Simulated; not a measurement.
**Ca_C in CaZnC2O6 (R-3), charge −2**

How does the lattice of CaZnC2O6 (R-3) respond to Ca_C at charge −2, and which states lie at the filling edge? The model is a cell of 80 host atoms with 1 C taken out and 1 Ca put in.

Method: plane-wave PAW DFT, PBEsol; relaxation and single points of a defect supercell at fixed charge in a uniform background.

**1. The starting structure**

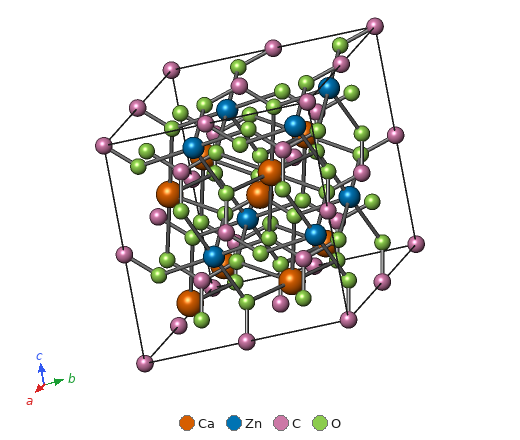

The cell as given, slightly off an axis (calcium orange, zinc blue, carbon pink, oxygen green). Bonds to atoms that aren't drawn are left out. Some periodic images of atoms are drawn too.

The cell holds 80 atoms: 9 Ca, 8 Zn, 15 C and 48 O. Cell: a = 11.991 Å, b = 11.991 Å, c = 11.991 Å, α = 47.3°, β = 47.3°, γ = 47.3°. It derives from CaZnC2O6 (space group R-3). Nearest the centre at fractional (0.379, 0.379, 0.879): Ca13 at 0.00 Å, O57 at 1.29 Å, O35 at 1.29 Å, O6 at 1.29 Å, Zn32 at 3.03 Å, Zn52 at 3.03 Å, Zn2 at 3.03 Å, O58 at 3.07 Å. The cell carries charge −2.

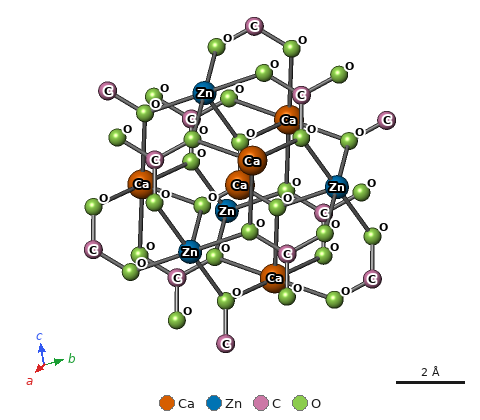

The atoms within 5 Å of the centre.

As a file:

```xyz
80
Lattice="4.8097 2.7769 10.6271 -4.8097 2.7769 10.6271 0.0000 -5.5538 10.6271" Properties=species:S:1:pos:R:3 pbc="T T T"
Ca    0.0000    0.0000    0.0000
Zn    0.0000    0.0000    7.9703
C     0.0000    0.0000   12.0786
C     0.0000    0.0000    3.8620
O     1.6693   -0.3290    6.7419
O    -0.5497    1.6101    6.7419
O    -1.1195   -1.2811    6.7419
O    -1.6693    0.3290    9.1987
O     0.5497   -1.6101    9.1987
O     1.1195    1.2811    9.1987
Ca    0.0000   -2.7769    5.3136
Zn    0.0000   -2.7769   13.2839
Ca    0.0000   -2.7769   17.3922
C     0.0000   -2.7769    9.1756
O     1.6693   -3.1059   12.0555
O    -0.5497   -1.1668   12.0555
O    -1.1195   -4.0580   12.0555
O    -1.6693   -2.4479   14.5123
O     0.5497   -4.3870   14.5123
O     1.1195   -1.4957   14.5123
Ca   -2.4049    1.3884    5.3136
Zn   -2.4049    1.3884   13.2839
C    -2.4049    1.3884   17.3922
C    -2.4049    1.3884    9.1756
O    -0.7356    1.0595   12.0555
O    -2.9546    2.9986   12.0555
O    -3.5244    0.1073   12.0555
O    -4.0741    1.7174   14.5123
O    -1.8551   -0.2217   14.5123
O    -1.2853    2.6696   14.5123
Ca   -2.4049   -1.3884   10.6271
Zn   -2.4049   -1.3884   18.5974
C    -2.4049   -1.3884   22.7057
C    -2.4049   -1.3884   14.4891
O    -0.7356   -1.7174   17.3690
O    -2.9546    0.2217   17.3690
O    -3.5244   -2.6696   17.3690
O    -4.0741   -1.0595   19.8258
O    -1.8551   -2.9986   19.8258
O    -1.2853   -0.1073   19.8258
Ca    2.4049    1.3884    5.3136
Zn    2.4049    1.3884   13.2839
C     2.4049    1.3884   17.3922
C     2.4049    1.3884    9.1756
O     4.0741    1.0595   12.0555
O     1.8551    2.9986   12.0555
O     1.2853    0.1073   12.0555
O     0.7356    1.7174   14.5123
O     2.9546   -0.2217   14.5123
O     3.5244    2.6696   14.5123
Ca    2.4049   -1.3884   10.6271
Zn    2.4049   -1.3884   18.5974
C     2.4049   -1.3884   22.7057
C     2.4049   -1.3884   14.4891
O     4.0741   -1.7174   17.3690
O     1.8551    0.2217   17.3690
O     1.2853   -2.6696   17.3690
O     0.7356   -1.0595   19.8258
O     2.9546   -2.9986   19.8258
O     3.5244   -0.1073   19.8258
Ca    0.0000    2.7769   10.6271
Zn    0.0000    2.7769   18.5974
C     0.0000    2.7769   22.7057
C     0.0000    2.7769   14.4891
O     1.6693    2.4479   17.3690
O    -0.5497    4.3870   17.3690
O    -1.1195    1.4957   17.3690
O    -1.6693    3.1059   19.8258
O     0.5497    1.1668   19.8258
O     1.1195    4.0580   19.8258
Ca    0.0000    0.0000   15.9407
Zn    0.0000    0.0000   23.9110
C     0.0000    0.0000   28.0193
C     0.0000    0.0000   19.8027
O     1.6693   -0.3290   22.6826
O    -0.5497    1.6101   22.6826
O    -1.1195   -1.2811   22.6826
O    -1.6693    0.3290   25.1394
O     0.5497   -1.6101   25.1394
O     1.1195    1.2811   25.1394
```

Known beforehand: the electronic dielectric constant, (3.38, 3.38, 2.61), and the static one, (10.54, 10.54, 8.61), from a response run on this crystal (DFPT, PBEsol) at that run's own cell.

The cell's shortest repeat is 9.6 Å.

**2. Geometry, PBEsol**

Each atom starts 0.05 Å or so off its site in a random direction: a symmetric start keeps its symmetry, and would miss off-centre moves and Jahn–Teller distortions. Forces are taken at one point at (¼, ¼, ¼). The cell holds 2 electrons more than the neutral one, with a uniform background that keeps it neutral on the whole.

Contents of qm2.relax/input.yaml:

```yaml
crystal:
  lattice:
    - [2.40485163, 1.38844172, 5.31355129]
    - [-2.40485163, 1.38844172, 5.31355129]
    - [0.0, -2.77688349, 5.31355127]
  atoms:
    - { symbol: Ca, position: [0.0, 0.0, 0.0] }
    - { symbol: Zn, position: [0.5, 0.5, 0.5] }
    - { symbol: C, position: [0.75772416, 0.75772416, 0.75772416] }
    - { symbol: C, position: [0.24227584, 0.24227584, 0.24227584] }
    - { symbol: O, position: [0.73051136, 0.03638481, 0.50192049] }
    - { symbol: O, position: [0.50192049, 0.73051136, 0.03638481] }
    - { symbol: O, position: [0.03638481, 0.50192049, 0.73051136] }
    - { symbol: O, position: [0.26948864, 0.96361519, 0.49807951] }
    - { symbol: O, position: [0.49807951, 0.26948864, 0.96361519] }
    - { symbol: O, position: [0.96361519, 0.49807951, 0.26948864] }
  supercell: [2, 2, 2]
  defects: [{ substitution: { at: 12, symbol: Ca } }]
total_charge: -2
basis:
  ecutwfc: 420
  xc_grid: 2
hamiltonian:
  xc: pbesol
kpoints:
  mp_grid: { grid: [1, 1, 1], shift: [0.25, 0.25, 0.25] }
scf:
  occupations: { method: fixed }
  max_iter: 60
output:
  forces: true
  charged_corrections: { epsilon: [3.38, 3.38, 2.61], static_epsilon: [10.54, 10.54, 8.61] }
relax:
  f_tol: 0.02
  max_steps: 80
  random_displacement: { amplitude: 0.05, seed: 679 }
checkpoint:
  write: "../qm2.relax.run"
  compress: false
  write_wavefunctions: true
  write_every: 100000
```

The run is started by

```bash
$ dft run input.yaml --threads 4 --pin off --max-ram 7536MiB --backend cpu --events-out ev --progress --plain --runs-dir out
```

Numbers of over 12 decimals in the logs are rounded to 6 here.

Log:

```text
[... repeated set-up lines and file paths are left out, and long positions are rounded to six places ...]
Engine: dft, aarch64-unknown-linux-gnu
Pseudopotentials: kind: paw
Pseudopotential: Ca, paw, valence charge 10, recommended cutoff 420 eV (normal), Ca.paw
Pseudopotential: Zn, paw, valence charge 12, recommended cutoff 420 eV (normal), Zn.paw
Pseudopotential: C, paw, valence charge 4, recommended cutoff 420 eV (normal), C.paw
Pseudopotential: O, paw, valence charge 6, recommended cutoff 420 eV (normal), O.paw
Functional definition: PBEsol
  exchange = pbesol_x
  correlation = pbesol_c
Crystal: 80 atoms, lattice volume = 851.613 Å³
Basis set: ecut = 420 eV, 16631 PW (Γ), exchange–correlation on 162×162×162 points (8 copies of the dense FFT grid, shifted against one another)
Bands: 348, of which v1, the nominal top of the filled ones, is band 268 counted from 1 (267 counted from 0)
Symmetry: 1 space group operations
k-points: 1
Non-local potential: Ca, projectors of the file, l = 0: 3, l = 1: 2, l = 2: 2
Non-local potential: Zn, projectors of the file, l = 0: 2, l = 1: 2, l = 2: 3, l = 3: 1
Non-local potential: C, projectors of the file, l = 0: 2, l = 1: 2, l = 2: 1
Non-local potential: O, projectors of the file, l = 0: 2, l = 1: 2, l = 2: 1
PAW form: soft (Blöchl's): semilocal exchange-correlation on the pseudo side does not see the compensation charge
PAW frozen core: Ca, regenerated for the run's functional, and the local potential with it (the file was generated under x = pbe(κ = 0.804, μ = 0.219515), c = pbe(β = 0.066725))
PAW frozen core: Zn, regenerated for the run's functional, and the local potential with it (the file was generated under x = pbe(κ = 0.804, μ = 0.219515), c = pbe(β = 0.066725))
PAW frozen core: C, regenerated for the run's functional, and the local potential with it (the file was generated under x = pbe(κ = 0.804, μ = 0.219515), c = pbe(β = 0.066725))
PAW frozen core: O, regenerated for the run's functional, and the local potential with it (the file was generated under x = pbe(κ = 0.804, μ = 0.219515), c = pbe(β = 0.066725))
PAW one-centre angular grid: Ca, 110 points (default); XC on 64 Gauss nodes
PAW one-centre angular grid: Zn, 590 points (default); XC on 64 Gauss nodes
PAW one-centre angular grid: C, 110 points (default); XC on 64 Gauss nodes
PAW one-centre angular grid: O, 110 points (default); XC on 64 Gauss nodes
Initial density: superposition of atomic densities (neutral atoms scaled as one to the charged cell's electrons: chi_scale 0, normalization atom), corrected by the library's trained network
Initial wavefunctions: pseudopotential atomic-orbital guess
Functional: x = pbesol(κ = 0.804, μ = 0.123457), c = pbesol(β = 0.046)
SCF iter   1: F=—  HF=-72990.217074 eV  |F-HF|=—  |Δ(HF+E_count)|=         —  Δρ=4.38e-2  dr2=2.55e1  ethr=1.77e-3  ⟨swp⟩=5.0  Hψ=1319  notcnv=0  defer=77
preconditioner: auto → Resta (q_TF=auto, 2.526 Å⁻¹)  ε∞=4.2  [insulator: Δε(μ)=0.158 eV  Ē_g=16.202 eV  n_scr=218 (ndim 8)  ℏωp=28.9 eV  f_vac=0.034  ε∞_Penn≈4.2]
SCF iter   2: F=—  HF=-72986.613264 eV  |F-HF|=—  |Δ(HF+E_count)|=    3.60e0  Δρ=3.77e-2  dr2=2.39e1  ethr=1.77e-3  ⟨swp⟩=5.0  Hψ=658  notcnv=0  defer=78
SCF iter   3: F=—  HF=-72985.503376 eV  |F-HF|=—  |Δ(HF+E_count)|=    1.11e0  Δρ=2.29e-2  dr2=1.12e1  ethr=1.77e-3  ⟨swp⟩=4.0  Hψ=643  notcnv=0  defer=78
SCF iter   4: F=—  HF=-72984.788410 eV  |F-HF|=—  |Δ(HF+E_count)|=   7.15e-1  Δρ=1.29e-2  dr2=1.07e0  ethr=1.77e-3  ⟨swp⟩=3.0  Hψ=365  notcnv=0  defer=78
SCF iter   5: F=—  HF=-72984.551668 eV  |F-HF|=—  |Δ(HF+E_count)|=   2.37e-1  Δρ=7.18e-3  dr2=3.68e-1  ethr=1.99e-4  ⟨swp⟩=4.0  Hψ=631  notcnv=0  defer=78
SCF iter   6: F=—  HF=-72984.502101 eV  |F-HF|=—  |Δ(HF+E_count)|=   4.96e-2  Δρ=3.89e-3  dr2=3.33e-1  ethr=6.86e-5  ⟨swp⟩=4.0  Hψ=546  notcnv=0  defer=78
SCF iter   7: F=—  HF=-72984.478882 eV  |F-HF|=—  |Δ(HF+E_count)|=   2.32e-2  Δρ=1.84e-3  dr2=6.01e-2  ethr=6.21e-5  ⟨swp⟩=3.0  Hψ=278  notcnv=0  defer=78
SCF iter   8: F=—  HF=-72984.473772 eV  |F-HF|=—  |Δ(HF+E_count)|=   5.11e-3  Δρ=1.01e-3  dr2=1.75e-2  ethr=1.12e-5  ⟨swp⟩=4.0  Hψ=536  notcnv=0  defer=78
SCF iter   9: F=—  HF=-72984.472307 eV  |F-HF|=—  |Δ(HF+E_count)|=   1.47e-3  Δρ=7.11e-4  dr2=7.54e-3  ethr=3.26e-6  ⟨swp⟩=2.0  Hψ=618  notcnv=0  defer=78
SCF iter  10: F=—  HF=-72984.472578 eV  |F-HF|=—  |Δ(HF+E_count)|=   2.72e-4  Δρ=4.83e-4  dr2=2.72e-3  ethr=1.41e-6  ⟨swp⟩=3.0  Hψ=534  notcnv=0  defer=78
SCF iter  11: F=—  HF=-72984.472200 eV  |F-HF|=—  |Δ(HF+E_count)|=   3.78e-4  Δρ=1.46e-4  dr2=2.89e-4  ethr=5.08e-7  ⟨swp⟩=3.0  Hψ=534  notcnv=0  defer=78
SCF iter  12: F=—  HF=-72984.472160 eV  |F-HF|=—  |Δ(HF+E_count)|=   4.03e-5  Δρ=5.73e-5  dr2=2.70e-5  ethr=5.39e-8  ⟨swp⟩=3.0  Hψ=532  notcnv=0  defer=78
SCF iter  13: F=-72984.472157 eV  HF=-72984.472160 eV  |F-HF|=3.09e-6  |Δ(HF+E_count)|=   8.26e-7  Δρ=2.80e-5  dr2=6.87e-6  ethr=1.87e-9  ⟨swp⟩=6.0  Hψ=1079  notcnv=0
SCF 1 converged in 13 iterations: F = -72984.472157 eV  dr2 = 6.87e-6
  greatest PAW one-centre occupation: 1.001 electrons in one spin orbital (limit 2), on the Ca atom at site 12 (counted from 0), in its partial waves of l = 1
relax step   1: F+E_penalty+E_count = -72984.47215724 eV  Δ(F+E_penalty+E_count) = +0.000e0 eV  max|allowed force component| = 4.064e1 eV/Å  Δτ_max = 0.0000 Å  (13 SCF iters, dr2 threshold 1.00e-5 eV, accepted)
[... the SCF cycles and remarks between the steps are left out from here to the last step ...]
relax step   2: F+E_penalty+E_count = -73002.65595422 eV  Δ(F+E_penalty+E_count) = -1.818e1 eV  max|allowed force component| = 2.355e1 eV/Å  Δτ_max = 0.1945 Å  (38 SCF iters, dr2 threshold 1.00e-4 eV, accepted)
relax step   3: F+E_penalty+E_count = -73014.31441848 eV  Δ(F+E_penalty+E_count) = -1.166e1 eV  max|allowed force component| = 1.562e1 eV/Å  Δτ_max = 0.1949 Å  (20 SCF iters, dr2 threshold 1.00e-4 eV, accepted)
relax step   4: F+E_penalty+E_count = -73020.86990581 eV  Δ(F+E_penalty+E_count) = -6.555e0 eV  max|allowed force component| = 5.726e0 eV/Å  Δτ_max = 0.1984 Å  (7 SCF iters, dr2 threshold 1.00e-4 eV, accepted)
relax step   5: F+E_penalty+E_count = -73023.48311926 eV  Δ(F+E_penalty+E_count) = -2.613e0 eV  max|allowed force component| = 2.033e0 eV/Å  Δτ_max = 0.1977 Å  (7 SCF iters, dr2 threshold 1.00e-4 eV, accepted)
relax step   6: F+E_penalty+E_count = -73024.21382902 eV  Δ(F+E_penalty+E_count) = -7.307e-1 eV  max|allowed force component| = 1.062e0 eV/Å  Δτ_max = 0.1991 Å  (7 SCF iters, dr2 threshold 1.00e-4 eV, accepted)
relax step   7: F+E_penalty+E_count = -73024.79438004 eV  Δ(F+E_penalty+E_count) = -5.806e-1 eV  max|allowed force component| = 9.378e-1 eV/Å  Δτ_max = 0.1511 Å  (6 SCF iters, dr2 threshold 1.00e-4 eV, accepted)
relax step   8: F+E_penalty+E_count = -73025.16633718 eV  Δ(F+E_penalty+E_count) = -3.720e-1 eV  max|allowed force component| = 8.977e-1 eV/Å  Δτ_max = 0.2000 Å  (7 SCF iters, dr2 threshold 1.00e-4 eV, accepted)
relax step   9: F+E_penalty+E_count = -73025.48697272 eV  Δ(F+E_penalty+E_count) = -3.206e-1 eV  max|allowed force component| = 6.608e-1 eV/Å  Δτ_max = 0.1951 Å  (7 SCF iters, dr2 threshold 1.00e-4 eV, accepted)
relax step  10: F+E_penalty+E_count = -73025.68247633 eV  Δ(F+E_penalty+E_count) = -1.955e-1 eV  max|allowed force component| = 8.754e-1 eV/Å  Δτ_max = 0.1957 Å  (7 SCF iters, dr2 threshold 1.00e-4 eV, accepted)
relax step  11: F+E_penalty+E_count = -73026.00325520 eV  Δ(F+E_penalty+E_count) = -3.208e-1 eV  max|allowed force component| = 4.059e-1 eV/Å  Δτ_max = 0.2000 Å  (7 SCF iters, dr2 threshold 1.00e-4 eV, accepted)
relax step  12: F+E_penalty+E_count = -73026.01890972 eV  Δ(F+E_penalty+E_count) = -1.565e-2 eV  max|allowed force component| = 8.045e-1 eV/Å  Δτ_max = 0.0679 Å  (7 SCF iters, dr2 threshold 3.54e-5 eV, accepted)
relax step  13: F+E_penalty+E_count = -73026.13298816 eV  Δ(F+E_penalty+E_count) = -1.141e-1 eV  max|allowed force component| = 2.384e-1 eV/Å  Δτ_max = 0.0570 Å  (6 SCF iters, dr2 threshold 1.00e-4 eV, accepted)
relax step  14: F+E_penalty+E_count = -73026.14024531 eV  Δ(F+E_penalty+E_count) = -7.257e-3 eV  max|allowed force component| = 7.462e-2 eV/Å  Δτ_max = 0.0243 Å  (7 SCF iters, dr2 threshold 4.99e-6 eV, accepted)
relax step  15: F+E_penalty+E_count = -73026.14422438 eV  Δ(F+E_penalty+E_count) = -3.979e-3 eV  max|allowed force component| = 3.106e-2 eV/Å  Δτ_max = 0.0161 Å  (7 SCF iters, dr2 threshold 4.89e-7 eV, accepted)
SCF iter   1: F=—  HF=-73026.144860 eV  |F-HF|=—  |Δ(HF+E_count)|=         —  Δρ=9.80e-4  dr2=3.39e-3  ethr=8.07e-6  ⟨swp⟩=5.0  Hψ=694  notcnv=0  defer=78
SCF iter   2: F=—  HF=-73026.143911 eV  |F-HF|=—  |Δ(HF+E_count)|=   9.49e-4  Δρ=4.80e-4  dr2=7.41e-4  ethr=6.33e-7  ⟨swp⟩=2.0  Hψ=505  notcnv=0  defer=78
SCF iter   3: F=—  HF=-73026.143764 eV  |F-HF|=—  |Δ(HF+E_count)|=   1.46e-4  Δρ=1.33e-4  dr2=1.17e-4  ethr=1.38e-7  ⟨swp⟩=2.0  Hψ=518  notcnv=0  defer=78
SCF iter   4: F=—  HF=-73026.143733 eV  |F-HF|=—  |Δ(HF+E_count)|=   3.18e-5  Δρ=3.83e-5  dr2=1.14e-5  ethr=2.19e-8  ⟨swp⟩=2.0  Hψ=499  notcnv=0  defer=74
SCF iter   5: F=—  HF=-73026.144644 eV  |F-HF|=—  |Δ(HF+E_count)|=   9.11e-4  Δρ=1.40e-5  dr2=1.67e-6  ethr=2.13e-9  ⟨swp⟩=2.0  Hψ=511  notcnv=0  defer=74
SCF iter   6: F=—  HF=-73026.144644 eV  |F-HF|=—  |Δ(HF+E_count)|=   1.32e-7  Δρ=7.38e-6  dr2=3.59e-7  ethr=3.11e-10  ⟨swp⟩=2.0  Hψ=529  notcnv=0  defer=74
SCF iter   7: F=-73026.144644 eV  HF=-73026.144644 eV  |F-HF|=9.97e-9  |Δ(HF+E_count)|=   5.77e-8  Δρ=2.73e-6  dr2=5.89e-8  ethr=1.87e-11  ⟨swp⟩=4.0  Hψ=1071  notcnv=0
SCF 16 converged in 7 iterations: F = -73026.144644 eV  dr2 = 5.89e-8
relax step  16: F+E_penalty+E_count = -73026.14464383 eV  Δ(F+E_penalty+E_count) = -4.194e-4 eV  max|allowed force component| = 1.032e-2 eV/Å  Δτ_max = 0.0070 Å  (7 SCF iters, accepted)
NSCF: frozen V_eff on 1 k-points
the band table was solved once a step of the walk had ended and its energy, with any forces and stress, was formed, with the checks that follow a solve (1494 applications of the Hamiltonian). They found nothing against the state; [...]
SCF converged after 7 iterations
Free energy (F): -73026.144644 eV
Harris-Foulkes:  -73026.144644 eV  (|F-HF|=9.97e-9)
Internal energy: -73026.144644 eV  (E = F + TS)
E sigma→0 (E₀):  -73026.144644 eV
Fermi energy:    6.505399 eV
--- Per-component energies (eV) ---
  E_band       = -1897.991581
  E_kinetic    = 13377.813979
  E_local      = -40072.941288  (includes V_loc(G=0)·N_el)
  E_nonlocal   = 8309.491238
  E_hartree    = 14748.036609
  E_xc         = -6511.657762
  E_vxc        = -7319.448818  (∫ρ·V_xc dr)
  E_paw        = -30680.599168  (= ΣΔE_a)
  E_vpaw       = -5689.099647  (= ΣTr[D̂ρ^β])
  E_aug_tail   = 0.115824  (compensation charges beyond the density's cutoff)
  E_ewald      = -32205.862390
  E_core_change = 9.458315  (= ΣΔE_core)
  E_smearing   = -0.000000  (= −TS)
  E_closure    = 0.000000  (closes the sum)
  E_deformation_potential = -29.060786  (in the stress; not in F)
  Σ components = -73026.144644   (vs F -73026.144644, Δ=0.00e0)
--- Forces (eV/Å), atoms counted from 1 ---
  atom   1  Ca     0.00013558    -0.00447063     0.00158711
  atom   2  Zn    -0.00403069    -0.00435968     0.00300576
  [... 3 atoms left out ...]
  atom   6  O     -0.00214264    -0.00144291    -0.00518740
  [... 3 atoms left out ...]
  atom  10  O      0.00195121    -0.00167170    -0.00269702
  [... 2 atoms left out ...]
  atom  13  Ca     0.00137217    -0.00011297    -0.00288813
  [... 18 atoms left out ...]
  atom  32  Zn    -0.00220775     0.00566740     0.00242126
  [... 2 atoms left out ...]
  atom  35  O      0.00027690     0.00174237    -0.00585249
  [... 3 atoms left out ...]
  atom  39  O     -0.00272173    -0.00072712    -0.00218695
  [... 12 atoms left out ...]
  atom  52  Zn     0.00469930    -0.00110956     0.00324984
  [... 4 atoms left out ...]
  atom  57  O      0.00096041    -0.00180678    -0.00528640
  atom  58  O      0.00057094     0.00191608    -0.00310293
  [... 22 atoms left out ...]
  max |Σ_I F_I| component: 2.18e-4 eV/Å
--- Charged-cell corrections in eV (Makov–Payne, q = -2.000 e, ε = [10.540, 10.540, 8.610]) ---
  F (periodic)     = -73026.144644  (uncorrected; the corrections below are reported, never added to it)
  E_corr1          = +0.859934  (monopole, q²α_M/2ε̄L, of the cell on which ε is isotropic)
  F Makov-Payne    = -73025.284710  (F + E_corr1; no measured alignment; for a localised charge, not one spread in a band: unchecked)
  no potential alignment in this run, which stands beside a crystal: run the host's input off dft write-host-input, and read the two finished runs by dft place-levels (neither reads a slab, a wire or a sheet, whose cell leaves a vacuum)
--- Band table (eV) ---
  k-point 0: bands = ["-32.4276", "-32.4266", "-32.4261", "-32.3989", [... 340 left out ...] "15.5149", "15.7957", "15.8185", "15.9033"]
--- Relaxed structure (16 steps of the walk, 16 accepted, 0 SCFs on fresh bases) ---
  F+E_penalty+E_count = -73026.14464383 eV   max|allowed force component| = 1.032e-2 eV/Å
  atoms:
    - { symbol: Ca, position: [0.000557, -0.017589, 0.011892] }
    - { symbol: Zn, position: [0.227499, 0.226696, 0.270302] }
    [... 3 atoms left out ...]
    - { symbol: O, position: [0.250505, 0.283240, 0.067966] }
    [... 3 atoms left out ...]
    - { symbol: O, position: [0.506904, 0.251119, 0.119472] }
    [... 2 atoms left out ...]
    - { symbol: Ca, position: [0.408834, 0.408549, 0.908485] }
    [... 18 atoms left out ...]
    - { symbol: Zn, position: [0.226973, 0.770415, 0.727183] }
    [... 2 atoms left out ...]
    - { symbol: O, position: [0.283527, 0.568110, 0.750139] }
    [... 3 atoms left out ...]
    - { symbol: O, position: [0.251363, 0.619521, 1.006558] }
    [... 12 atoms left out ...]
    - { symbol: Zn, position: [0.770655, 0.227212, 0.726605] }
    [... 4 atoms left out ...]
    - { symbol: O, position: [0.568317, 0.250205, 0.783185] }
    - { symbol: O, position: [0.619796, 0.506672, 0.750996] }
    [... 22 atoms left out ...]
```

Wall time 5 min (4 threads of Arm Neoverse V1, shared host); peak memory 2.1 GiB.

(Continued in part 2 of 2.)

[Logs are printed without paths, hosts, clocks, repeated set-up lines and the standing remarks that a program may print on its own settings, such as how far it seeks lower states.]

[Hosts, paths, dates, database ids (printed as entryN), source tags and the programs' standing remarks are cut or masked in the printed files.]

[A defect's name tells the site on which it was built; relaxed atoms can leave that site.]

[For some hosts the program warned that the k-mesh of the response run may be too coarse for force constants and the static dielectric constant; such warnings are not shown here.]
